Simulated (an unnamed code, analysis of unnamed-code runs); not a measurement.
# MgH2 (P4_2/mnm): V_H, q = +1, part 2 of 2

Aim: the structure, spin and electronic states of V_H in MgH2 (P4_2/mnm) with charge +1. The model is a cell of 96 host atoms with 1 H taken out.

unnamed code; plane-wave PAW DFT, PBEsol; relaxation and single points of a defect supercell at fixed charge in a uniform background.

So far: Set-up; Geometry, PBEsol.

## 3. Levels and charges at this geometry

Level of this step: plane-wave PAW DFT, PBEsol; single point of a charged defect supercell on the structure relaxed with PBEsol (unnamed code).

This run also reports how far each state near the gap is spread.

The input, qp1.point/input.yaml:

```yaml
crystal:
  checkpoint: "../qp1.relax_smeared.run"
  host: checkpoint
total_charge: 1
basis:
  ecutwfc: 420
  xc_grid: 2
hamiltonian:
  xc: pbesol
kpoints:
  mp_grid: { grid: [1, 1, 1] }
scf:
  occupations: { method: fermi_dirac, width: 0.01 }
  max_iter: 80
output:
  forces: true
  eigenvalues: true
  charged_corrections:
    epsilon: [4.16, 4.16, 4.21]
    static_epsilon: [11.89, 11.89, 8.5]
    defect_position: [0.472772, 0.277228, 0.625]
  eigenstates: { localisation: true }
  populations: true
  band_densities: [{ bands: [v1, v1] }, { bands: [c1, c1] }]
  write_density: true
  write_potential: true
  volumetric_format: npy
  elf: true
checkpoint:
  read: "../qp1.relax_smeared.run"
  write: "../qp1.point.run"
  compress: false
  write_wavefunctions: false
  write_every: 100000
```

Run with:

```
$ dft run input.yaml --threads 4 --pin off --max-ram 7536MiB --backend cpu --events-out ev --progress --plain --runs-dir out
```

Numbers of over 12 decimals in the logs are rounded to 6 here.

What it wrote:

```text
[...]
crystal.checkpoint: the structure is that of <dir>, a `relax` run, at its step 5: its result, under pbesol at a charge of 1 e; 95 atoms read, 0 with a starting moment; crystal.structure_sha256 for this input is
[...]
Crystal: 95 atoms, lattice volume = 964.652 Å³
Basis set: ecut = 420 eV, 18765 PW (Γ), exchange–correlation on 150×150×180 points (8 copies of the dense FFT grid, shifted against one another)
Bands: 286, of which v1, the nominal top of the filled ones, is band 191 counted from 1 (190 counted from 0)
Symmetry: 1 space group operations
[...]
k-points: 1
[...]
SCF iter   1: F=—  HF=-62192.306392 eV  |F-HF|=—  |Δ(HF+E_count)|=         —  Δρ=8.88e-7  dr2=8.95e-9  ethr=7.41e-12  ⟨swp⟩=4.0  Hψ=665  notcnv=0
[...]
SCF iter   2: F=-62192.306392 eV  HF=-62192.306392 eV  |F-HF|=2.61e-9  |Δ(HF+E_count)|=   3.27e-9  Δρ=5.37e-7  dr2=3.80e-9  ethr=2.34e-12  ⟨swp⟩=6.0  Hψ=1116  notcnv=0
SCF 1 converged in 2 iterations: F = -62192.306392 eV  dr2 = 3.80e-9
[...]
SCF converged after 2 iterations
Free energy (F): -62192.306392 eV
[...]
Internal energy: -62192.306392 eV  (E = F + TS)
E sigma→0 (E₀):  -62192.306392 eV
Fermi energy:    3.559253 eV
[...]
--- Forces (eV/Å), atoms counted from 1 ---
  atom   1  Mg     0.00157752    -0.00105965    -0.00105176
  atom   2  Mg     0.00150768     0.00158252    -0.00079623
  [... 13 atoms left out ...]
  atom  16  Mg     0.00354720    -0.00221434    -0.00382020
  [... 4 atoms left out ...]
  atom  21  H      0.00219095    -0.00048324    -0.00062203
  [... 1 atom left out ...]
  atom  23  H     -0.00321007     0.00436543     0.00029098
  [... 33 atoms left out ...]
  atom  57  H     -0.00090474    -0.00072277    -0.00081802
  [... 2 atoms left out ...]
  atom  60  Mg     0.00245032    -0.00247144    -0.00118787
  [... 3 atoms left out ...]
  atom  64  H      0.00123043     0.00064625     0.00014548
  atom  65  H      0.00052752     0.00115742     0.00016420
  [... 2 atoms left out ...]
  atom  68  H     -0.00225141    -0.00196875    -0.00072026
  [... 7 atoms left out ...]
  atom  76  H      0.00001176    -0.00137381     0.00088469
  [... 9 atoms left out ...]
  atom  86  Mg     0.00240090    -0.00350361     0.00330810
  [... 9 atoms left out ...]
  max |Σ_I F_I| component: 3.58e-5 eV/Å
[...]
F Makov-Payne    = n/a  (the rows are of the electrons' constant alone; dft place-levels tells what screens the charge)
[...]
--- Band table (eV) ---
[...]
--- Löwdin populations: 95 sites ---
  site symbol       q [e]
     0     Mg      8.5678
     1     Mg      8.5682
  [... 13 atoms left out ...]
    15     Mg      8.5857
  [... 4 atoms left out ...]
    20      H      1.6621
  [... 1 atom left out ...]
    22      H      1.6488
  [... 33 atoms left out ...]
    56      H      1.6661
  [... 2 atoms left out ...]
    59     Mg      8.5798
  [... 3 atoms left out ...]
    63      H      1.6661
    64      H      1.6660
  [... 2 atoms left out ...]
    67      H      1.6660
  [... 7 atoms left out ...]
    75      H      1.6622
  [... 9 atoms left out ...]
    85     Mg      8.5856
  [... 9 atoms left out ...]
  spilling = 0.006924 (of n_electrons = 382.000000)
--- Band densities, each state counted as filled ---
  window                                       electrons  max residual (eV)  cut levels
  bands: [v1, v1]                               2.000000             3.1e-9           0
  bands: [c1, c1]                               2.000000             4.4e-5           0
```

Elapsed: 2.6 s, on 4 threads of Intel Xeon 6975P-C (Granite Rapids), shared host; peak memory 1.3 GiB.

States next to the filling edge at the first k-point, on the run's own zero (eigenstates.tsv). The participation number counts the atoms that a state is spread over, of 95; bands count from 0.

```tsv
spin	band	energy (eV)	occupation	participation	largest share on	share
both	185	1.701	2.00	33.8	H58	0.04
both	186	1.704	2.00	33.7	H35	0.04
both	187	1.718	2.00	24.8	H42	0.06
both	188	1.733	2.00	28.0	H19	0.06
both	189	1.858	2.00	37.6	H58	0.04
both	190	1.928	2.00	39.3	H28	0.03
both	191	5.191	0.00	22.2	Mg16	0.10
both	192	5.670	0.00	71.9	Mg16	0.03
both	193	5.710	0.00	70.1	Mg60	0.03
both	194	5.878	0.00	79.2	H91	0.02
both	195	5.889	0.00	85.5	H12	0.01
```

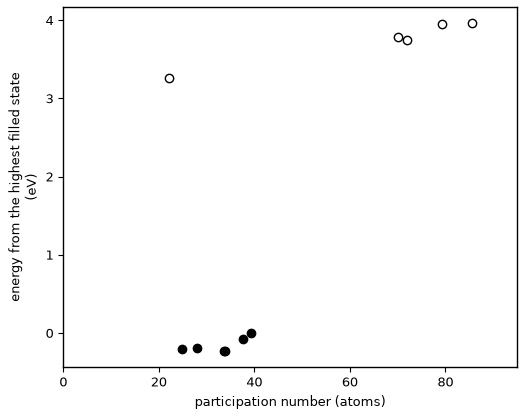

States next to the filling edge at the first k-point: energy against spread. Filled marks are occupied, open marks empty.

Under PBEsol at the zone centre alone, the highest filled state is spread over 39 of 95 atoms, and the lowest empty one, 3.26 eV above it, is spread over 22 of 95 atoms.

Valence electrons by atom (Löwdin), nearest atoms first, with the excess over far atoms of the same element, which can also hold differences between inequivalent host sites (the log counts sites from 0):

```tsv
atom	distance from the centre (Å)	electrons	excess
Mg60	2.19	8.580	0.017
Mg86	2.22	8.586	0.023
Mg16	2.22	8.586	0.023
H23	2.39	1.649	-0.022
H68	2.62	1.666	-0.005
H65	2.62	1.666	-0.005
H57	2.62	1.666	-0.005
H64	2.62	1.666	-0.005
```

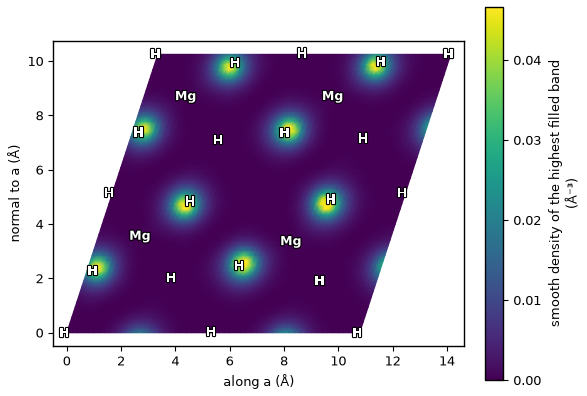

Smooth density of the highest filled band in the ab plane at fractional z = 0.625, through the centre, with atoms of Mg and H within 0.45 Å of it.

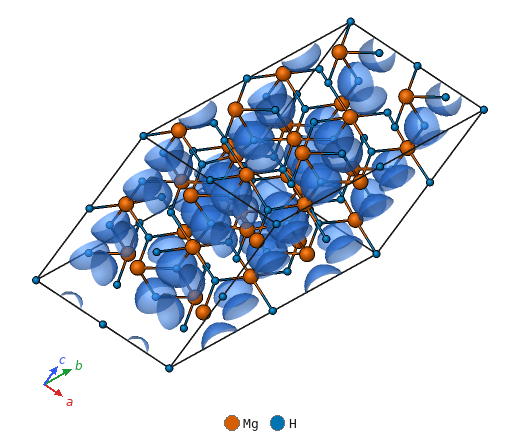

Surface of smooth density of the highest filled band = 0.0052 Å⁻³, which holds about 70 % of the integral of its size. Bonds to atoms that aren't drawn are left out.

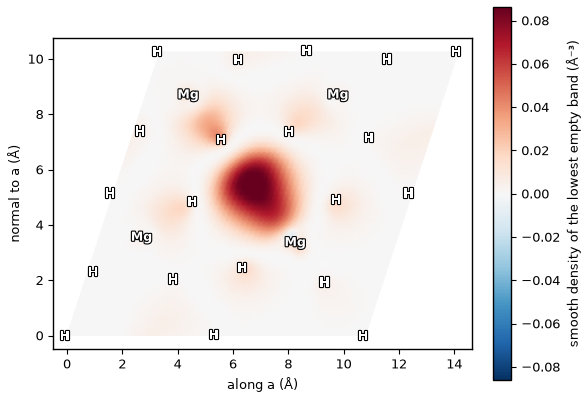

Smooth density of the lowest empty band in the ab plane at fractional z = 0.625, through the centre, with atoms of Mg and H within 0.45 Å of it.

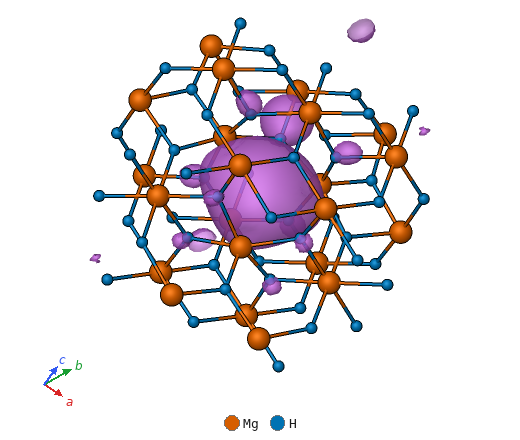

Surface of smooth density of the lowest empty band = 0.014 Å⁻³, which holds about 50 % of the integral of its size. Atoms within 5.5 Å of the centre are drawn.

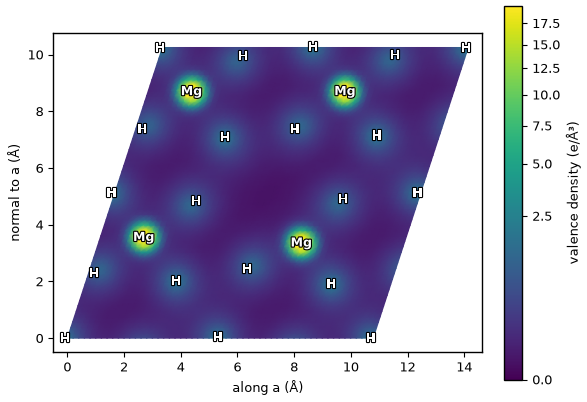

Valence density in the ab plane at fractional z = 0.625, through the centre, with atoms of Mg and H within 0.45 Å of it. It is the smooth field of the valence electrons, not physical close to the nuclei. The colour scale is stretched toward low values.

From the caveats of place-levels on the PBEsol run of this state at the zone centre alone, each cut to its opening words:

- charge +1: its only k-point is the zone centre, where a defect's energies can be off by tenths of an eV or more
- charge +1: its alignment with the host at atomic sites is doubtful: the mean over the far sites moves by +0.0749 eV from their farther parts to their nearer, more than [...]
- charge +1: its displacements don't fall off away from the defect: farther atoms stand 0.027 Å off the host's places

## 4. Outcome

```yaml
charge: +1
total_moment: none, the run has no spin polarisation
energy_gained_in_the_first_finished_relaxation_of_this_state_as_set_up: 1.25 eV, from the randomly displaced start
largest_displacement_from_the_ideal_sites: 0.28 Å
atoms_nearest_to_the_centre: Mg 2.19, Mg 2.22, Mg 2.22, H 2.39, H 2.62, H 2.62, H 2.62, H 2.62, H 2.66, H 2.67, H 2.67, H 2.67 Å
correction_by_place_levels_image_charge_and_alignment_pbesol: 0.17 eV
highest_filled_state_at_the_first_k_point: spread over 39 of 95 atoms
lowest_empty_state_at_the_first_k_point: 3.26 eV above it, spread over 22 of 95 atoms
```

At charge +1 the cell relaxes by 1.25 eV from its start (a figure that depends in part on that start) in its first finished relaxation; after the last one (PBEsol) atoms stand up to 0.28 Å from the ideal sites; at the first k-point the highest filled state is spread over 39 of 95 atoms and the lowest empty one lies 3.26 eV above it. place-levels (PBEsol) holds charge +1 at 0 μB, and puts (+1/0) at 2.40 eV above the valence top, with a gap of 3.47 eV. The energy fell by 1.254 eV from the randomly displaced start; against the sites as typed, Mg86 ends farthest off, by 0.28 Å, once the mean shift is taken out. Against a neutral run at the same places, place-levels reads the difference in charge as narrow (1.29 Å where it is widest against the cell, wide from 1.51 Å); the carrier so read can be that of either run. Keep in mind: sampling at the zone centre alone can move energies of charged and open-shell states by tenths of an eV or more in cells of this size; PBEsol makes the gap too small and tends to spread out bound carriers.

[Logs are printed without paths, hosts, clocks, repeated set-up lines and the standing remarks that a program may print on its own settings, such as how far it seeks lower states.]

[Hosts, paths, dates, database ids (printed as entryN), source tags and the programs' standing remarks are cut or masked in the printed files.]

[A defect's name tells the site on which it was built; relaxed atoms can leave that site.]

[For some hosts the program warned that the k-mesh of the response run may be too coarse for force constants and the static dielectric constant; such warnings are not shown here.]
